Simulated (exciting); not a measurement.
## Core excitons at the S K edge of HfS2

Aim: the S K absorption edge of HfS2 with the electron–hole interaction treated explicitly, and what each term of the kernel does.

Program: exciting sodium. Level of theory: X-ray absorption, core-level Bethe-Salpeter equation, exchange and statically screened direct term, Tamm-Dancoff, all-electron LAPW+lo LDA. Results are calculated unless marked as measured.

### Step 1. The structure

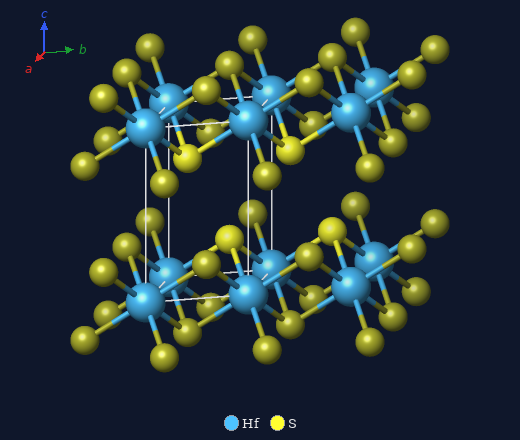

The cell as given, slightly off an axis (hafnium blue, sulfur yellow). 1×2×1 cells are drawn. Some periodic images of atoms are drawn too.

Coordinates:

```cif
data_structure
_symmetry_space_group_name_H-M 'P-3m1'
_symmetry_Int_Tables_number 164
_cell_length_a 3.6397
_cell_length_b 3.6397
_cell_length_c 6.0556
_cell_angle_alpha 90.000
_cell_angle_beta 90.000
_cell_angle_gamma 120.000
_cell_volume 69.47
loop_
_atom_site_label
_atom_site_type_symbol
_atom_site_symmetry_multiplicity
_atom_site_Wyckoff_symbol
_atom_site_fract_x
_atom_site_fract_y
_atom_site_fract_z
_atom_site_occupancy
Hf1 Hf 1 a 0.00000 0.00000 0.00000 1
S1 S 2 d 0.33333 0.66667 0.23605 1
```

Differences between curves are given as r.m.s. difference over r.m.s. height.

### Step 2. Ground state

The species files are the program's own, with muffin-tin radii set in the input.

Input file input.xml:

```
<input>
  <title>HfS2</title>
  <structure speciespath="." autormt="false" epslat="1.0e-5">
    <crystal>
      <basevect>6.8779684845 0.0000000000 0.0000000000</basevect>
      <basevect>-3.4389842423 5.9564954340 0.0000000000</basevect>
      <basevect>0.0000000000 0.0000000000 11.4433545968</basevect>
    </crystal>
    <species speciesfile="Hf.xml" rmt="2.300">
      <atom coord="0.0000000000 0.0000000000 0.0000000000"/>
    </species>
    <species speciesfile="S.xml" rmt="2.300">
      <atom coord="0.3333333333 0.6666666667 0.2360479500"/>
      <atom coord="0.6666666667 0.3333333333 0.7639520500"/>
    </species>
  </structure>
  <groundstate do="fromscratch" xctype="LDA_PW" ngridk="5 5 2" rgkmax="7" gmaxvr="14" nempty="8" swidth="0.001" maxscl="100" epsengy="1e-5"/>
</input>
```

On the command line:

```sh
$ OMP_NUM_THREADS=1 mpirun -n 2 exciting
```

Numbers of over 12 decimals in the logs are rounded to 6 here.

The program printed:

```text
EXCITING SODIUM started
********************************************************************************
* Ground-state run starting from atomic densities                              *
********************************************************************************
+ Starting initialization                                                      +
[... lattice and species ...]
 Spin treatment                             :    spin-unpolarised
 Number of Bravais lattice symmetries       :      24
[...]
+ Self-consistent loop stopped                                                 +
 STATE.OUT is written
********************************************************************************
* Groundstate module stopped                                                   *
********************************************************************************
 Total time spent (seconds)                 :        85.21
- CAUTION! Warnings have been written in file WARNING.OUT !                    -
| EXCITING SODIUM stopped                                                      =
[key lines of the parts left out:]
Total energy                               :    -15884.97574785
Fermi energy                               :         0.16152903
```

Elapsed: 87 s, on 2 MPI ranks of Intel Xeon at 2.50GHz (Skylake/Cascade Lake), shared host.

The warnings file holds hints only, no warning.

The mesh shows a gap of 1.12 eV. Core levels (Dirac, from the valence top):

```
atom  level  energy (eV)
   S  1s1/2      -2389.4
   S  2s1/2       -203.4
   S  2p1/2       -150.0
   S  2p3/2       -148.7
```

### Step 3. A richer basis for the empty states

Each species file gets more local orbitals, built from u and its energy derivative at 0.15 Ha and u at 0.9 Ha.

input.xml is that of step 2.

Input file SPECIES.xml, added lines:

```
<lo l="L">  <!-- L = 0, 1, 2, and 3 from Cs on -->
  <wf matchingOrder="0" trialEnergy="0.1500" searchE="false"/>
  <wf matchingOrder="1" trialEnergy="0.1500" searchE="false"/>
  <wf matchingOrder="0" trialEnergy="0.9000" searchE="false"/>
</lo>
```

On the command line:

```sh
$ OMP_NUM_THREADS=1 mpirun -n 2 exciting
```

The program printed:

```text
EXCITING SODIUM started
********************************************************************************
* Ground-state run starting from atomic densities                              *
********************************************************************************
+ Starting initialization                                                      +
[... lattice and species ...]
 Spin treatment                             :    spin-unpolarised
 Number of Bravais lattice symmetries       :      24
[...]
+ Self-consistent loop stopped                                                 +
 STATE.OUT is written
********************************************************************************
* Groundstate module stopped                                                   *
********************************************************************************
 Total time spent (seconds)                 :        89.17
- CAUTION! Warnings have been written in file WARNING.OUT !                    -
| EXCITING SODIUM stopped                                                      =
[key lines of the parts left out:]
Total energy                               :    -15884.97730686
Fermi energy                               :         0.16188456
```

It took 92 s on 2 MPI ranks.

Against the first ground state the total energy moves by -14 meV an atom and the gap by 0.00 eV.

### Step 4. Screening, kernels and BSE for S atom 2

The absorber has nearest neighbours 3 Hf at 2.54 Å (site symmetry 3m).

Edit input.xml of step 3 so:

```diff
@@ -16,3 +16,20 @@
   </structure>
-  <groundstate do="fromscratch" xctype="LDA_PW" ngridk="5 5 2" rgkmax="7" gmaxvr="14" nempty="8" swidth="0.001" maxscl="100" epsengy="1e-5"/>
+  <groundstate do="skip" xctype="LDA_PW" ngridk="5 5 2" rgkmax="7" gmaxvr="14" nempty="8" swidth="0.001" maxscl="100" epsengy="1e-5"/>
+  <xs xstype="BSE" ngridk="5 5 2" ngridq="5 5 2" vkloff="0.097 0.273 0.493" rgkmax="7" nempty="34" gqmax="3" lmaxapwwf="5" lmaxemat="2" broad="0.01654" tevout="true">
+    <energywindow intv="87.408 89.025" points="439"/>
+    <screening screentype="full" nempty="56"/>
+    <BSE xas="true" xasspecies="2" xasatom="1" xasedge="K" bsetype="singlet" nstlxas="1 30"/>
+    <qpointset>
+      <qpoint>0 0 0</qpoint>
+    </qpointset>
+    <plan>
+      <doonly task="xsgeneigvec"/>
+      <doonly task="writepmatxs"/>
+      <doonly task="scrgeneigvec"/>
+      <doonly task="scrwritepmat"/>
+      <doonly task="screen"/>
+      <doonly task="scrcoulint"/>
+      <doonly task="exccoulint"/>
+    </plan>
+  </xs>
 </input>
```

Input file input.xml for the last start (plan only):

```
  <plan>
    <doonly task="bse"/>
  </plan>
```

On the command line:

```sh
$ OMP_NUM_THREADS=1 mpirun -n 2 exciting
$ OMP_NUM_THREADS=2 exciting
```

The program printed:

```text
| EXCITING SODIUM started for task xsgeneigvec ( 301)                          =
One-shot GS runs for BSE calculations
One-shot GS runs for k+qmt/2 grids
Info(xsgeneigvec): Generating eigenvectors for Q-point      1
Info(xsgeneigvec): Generation of eigenvectors finished
| EXCITING SODIUM started for task writepmatxs ( 320)                          =
Info(writepmatxs): Momentum matrix elements finished
| EXCITING SODIUM started for task scrgeneigvec ( 401)                         =
One-shot GS runs for BSE calculations
One-shot GS runs for k+qmt/2 grids
[...]
Info(setup_bse_block): Setting up RR part of hamiltonian
Info(setup_bse_block): Singlet spin state
Info(bse): Diagonalizing RR Hamiltonian (TDA)
Info(bse): Invoking Lapack routine ZHEEVR
      3000 eigen solutions found in the interval:
         i1=       1 i2=    3000
Info(bse): Writing excition energies and oscillator strengths to text file.
Info(makespectrum_dist): Making spectrum using formula for coupling with time reversed AR basis.
Info(makespectrum_dist): Using formalism for vanishing momentum transfer.
Info(writederived): Writing quantities derived from the macroscopic dielectric function.
Info(bselauncher): Spectrum finished for iqmt=  1
Info(bselauncher): All done for BSE type singlet
```

Run time: 45 min. Hardware: 2 MPI ranks.

Wall time by task: xsgeneigvec 22 s, writepmatxs 60 s, scrgeneigvec 23 s, scrwritepmat 15 s, screen 6.4 min, scrcoulint 13 min, exccoulint 23 min, bse 56 s.

The S K spectrum of S atom 2 (energy from the Kohn–Sham onset, core level to the lowest empty state found on the meshes used, 2390.50 eV; the ground-state mesh sets it, and the shifted mesh has its lowest transition 0.03 eV above it; Im ε scaled to the maximum of the singlet run; cut below the end of the band set):

```csv
E (eV),isotropic,ε ⊥ c,ε ∥ c
-5.0,0.02,0.02,0.02
-4.0,0.03,0.03,0.03
-3.0,0.04,0.04,0.05
-2.0,0.08,0.06,0.10
-1.0,0.24,0.16,0.40
0.0,0.65,0.60,0.75
1.0,0.73,0.78,0.63
2.0,0.61,0.59,0.66
3.0,0.90,1.06,0.58
4.0,0.72,0.75,0.66
5.0,0.67,0.65,0.71
6.0,0.72,0.76,0.65
7.0,0.59,0.60,0.59
8.0,0.76,0.74,0.80
9.0,0.63,0.69,0.50
10.0,0.55,0.56,0.54
11.0,0.34,0.33,0.35
12.0,0.28,0.28,0.29
13.0,0.31,0.33,0.29
14.0,0.36,0.37,0.35
15.0,0.36,0.35,0.37
16.0,0.37,0.33,0.45
17.0,0.31,0.29,0.35
18.0,0.32,0.31,0.32
19.0,0.31,0.31,0.29
20.0,0.30,0.31,0.28
21.0,0.26,0.26,0.24
```

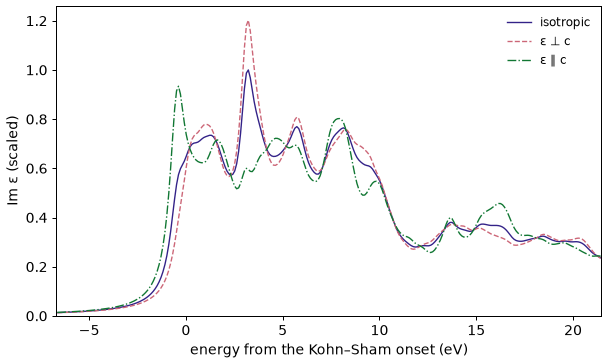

The S K edge of S atom 2.

Maxima (height): 1.3 eV (0.73), 3.2 eV (1.00), 5.7 eV (0.77), 8.1 eV (0.76), 13.6 eV (0.38), 15.4 eV (0.37) and 18.5 eV (0.32).

The Hamiltonian has 3000 rows. The lowest groups of eigenvalues and the brightest ones, on the scale above (the program counts from the shifted mesh's onset, 0.03 eV higher). Core spinors bring spin-forbidden partners, so dark means forbidden by spin or by symmetry, and the shifted mesh splits states that symmetry would keep together:

```
energy (eV)  states within 10 meV  relative strength
     -0.491                     2               0.66
     -0.358                     2               0.30
     -0.259                     2               0.22
     -0.206                     2              0.024
     -0.161                     2             0.0048
     -0.116                     2              0.014
      0.247                     2               0.27
      0.885                     4               0.23
      3.070                     2               0.36
      3.154                     2               0.97
      3.178                     2               1.00
```

### Step 5. Independent particles

Edit input.xml of step 4 so:

```diff
@@ -20,3 +20,3 @@
     <screening screentype="full" nempty="56"/>
-    <BSE xas="true" xasspecies="2" xasatom="1" xasedge="K" bsetype="singlet" nstlxas="1 30"/>
+    <BSE xas="true" xasspecies="2" xasatom="1" xasedge="K" bsetype="IP" nstlxas="1 30"/>
     <qpointset>
@@ -25,9 +25,3 @@
     <plan>
-      <doonly task="xsgeneigvec"/>
-      <doonly task="writepmatxs"/>
-      <doonly task="scrgeneigvec"/>
-      <doonly task="scrwritepmat"/>
-      <doonly task="screen"/>
-      <doonly task="scrcoulint"/>
-      <doonly task="exccoulint"/>
+      <doonly task="bse"/>
     </plan>
```

On the command line:

```sh
$ OMP_NUM_THREADS=2 exciting
```

The program printed:

```text
| EXCITING SODIUM started for task bse ( 445)                                  =
Info(bselauncher): Init time:    2.877299
Info(bselauncher): Setting up and diagonalizing BSE Hamiltonian.
Info(bselauncher): Using momentum transfer vectors from list :   1 to  1
Info(bselauncher): Distributing qmt-points over   1 processes.
Info(bselauncher): BSE type: IP
Info(bselauncher): Momentum transfer list index: iqmt=  1
Info(bselauncher): Momentum transfer: vqmtl=   0.000   0.000   0.000
Info(bse): Inspecting occupations...
Info(setranges_modxs): Number of non-reduced k-points:       50
[...]
highest unoccupied state:  49
  Opening gap with a scissor of:      0.000/H      0.000/eV
Info(select_transitions): Number of participating transitions:    3000
Info(bse): Selecting transitions...
Info(bse):bsegap (eV):  2390.533030
Info(bse): IP requested, nothing much to do
Info(bse): Writing excition energies and oscillator strengths to text file.
Info(makespectrum_dist): Making spectrum using formula for coupling with time reversed AR basis.
Info(makespectrum_dist): Using formalism for vanishing momentum transfer.
Info(writederived): Writing quantities derived from the macroscopic dielectric function.
Info(bselauncher): Spectrum finished for iqmt=  1
Info(bselauncher): All done for BSE type IP
```

Wall time 4.5 s (2 threads).

Maxima (height): 4.5 eV (0.59), 6.4 eV (0.71), 8.8 eV (0.76), 10.5 eV (0.79) and 16.9 eV (0.49); 4 lower ones aren't listed. Against the singlet run the r.m.s. difference is 43 %. The highest maximum lies at 10.5 eV (0.79), against 3.2 eV (1.00).

### Step 6. Exchange alone

Edit input.xml of step 5 so:

```diff
@@ -20,3 +20,3 @@
     <screening screentype="full" nempty="56"/>
-    <BSE xas="true" xasspecies="2" xasatom="1" xasedge="K" bsetype="IP" nstlxas="1 30"/>
+    <BSE xas="true" xasspecies="2" xasatom="1" xasedge="K" bsetype="RPA" nstlxas="1 30"/>
     <qpointset>
```

On the command line:

```sh
$ OMP_NUM_THREADS=2 exciting
```

The program printed:

```text
| EXCITING SODIUM started for task bse ( 445)                                  =
Info(bselauncher): Init time:    3.073206
Info(bselauncher): Setting up and diagonalizing BSE Hamiltonian.
Info(bselauncher): Using momentum transfer vectors from list :   1 to  1
Info(bselauncher): Distributing qmt-points over   1 processes.
Info(bselauncher): BSE type: RPA
Info(bselauncher): Momentum transfer list index: iqmt=  1
Info(bselauncher): Momentum transfer: vqmtl=   0.000   0.000   0.000
Info(bse): Inspecting occupations...
Info(setranges_modxs): Number of non-reduced k-points:       50
[...]
Info(setup_bse_block): Setting up RR part of hamiltonian
Info(setup_bse_block): Using RPA approximation
Info(bse): Diagonalizing RR Hamiltonian (TDA)
Info(bse): Invoking Lapack routine ZHEEVR
      3000 eigen solutions found in the interval:
         i1=       1 i2=    3000
Info(bse): Writing excition energies and oscillator strengths to text file.
Info(makespectrum_dist): Making spectrum using formula for coupling with time reversed AR basis.
Info(makespectrum_dist): Using formalism for vanishing momentum transfer.
Info(writederived): Writing quantities derived from the macroscopic dielectric function.
Info(bselauncher): Spectrum finished for iqmt=  1
Info(bselauncher): All done for BSE type RPA
```

The job ended after 58 s (2 threads).

Maxima (height): 4.5 eV (0.59), 6.4 eV (0.71), 8.8 eV (0.76), 10.5 eV (0.79) and 16.9 eV (0.49); 4 lower ones aren't listed. The spectrum is that of the independent-particle run within 1 %.

### Step 7. Direct term alone

Edit input.xml of step 6 so:

```diff
@@ -20,3 +20,3 @@
     <screening screentype="full" nempty="56"/>
-    <BSE xas="true" xasspecies="2" xasatom="1" xasedge="K" bsetype="RPA" nstlxas="1 30"/>
+    <BSE xas="true" xasspecies="2" xasatom="1" xasedge="K" bsetype="triplet" nstlxas="1 30"/>
     <qpointset>
```

On the command line:

```sh
$ OMP_NUM_THREADS=2 exciting
```

The program printed:

```text
| EXCITING SODIUM started for task bse ( 445)                                  =
Info(bselauncher): Init time:    2.930193
Info(bselauncher): Setting up and diagonalizing BSE Hamiltonian.
Info(bselauncher): Using momentum transfer vectors from list :   1 to  1
Info(bselauncher): Distributing qmt-points over   1 processes.
Info(bselauncher): BSE type: triplet
Info(bselauncher): Momentum transfer list index: iqmt=  1
Info(bselauncher): Momentum transfer: vqmtl=   0.000   0.000   0.000
Info(bse): Inspecting occupations...
[...]
Info(setup_bse_block): Setting up RR part of hamiltonian
Info(setup_bse_block): Triplet spin state
Info(bse): Diagonalizing RR Hamiltonian (TDA)
Info(bse): Invoking Lapack routine ZHEEVR
      3000 eigen solutions found in the interval:
         i1=       1 i2=    3000
Info(bse): Writing excition energies and oscillator strengths to text file.
Info(makespectrum_dist): Making spectrum using formula for coupling with time reversed AR basis.
Info(makespectrum_dist): Using formalism for vanishing momentum transfer.
Info(writederived): Writing quantities derived from the macroscopic dielectric function.
Info(bselauncher): Spectrum finished for iqmt=  1
Info(bselauncher): All done for BSE type triplet
```

Wall time 62 s (2 threads).

Maxima (height): 1.2 eV (0.74), 3.2 eV (1.00), 5.7 eV (0.77), 8.1 eV (0.76) and 13.6 eV (0.38); 2 lower ones aren't listed. The spectrum is that of the singlet run within 1 %.

(Continued in part 2 of 2.)

[Banner, clock and machine lines of the logs are left out without a mark of their own.]

[Logs are printed without paths, hosts, clocks, repeated set-up lines and the standing remarks that a program may print on its own settings, such as how far it seeks lower states.]

[Hosts, paths, dates, database ids (printed as entryN), source tags and the programs' standing remarks are cut or masked in the printed files.]
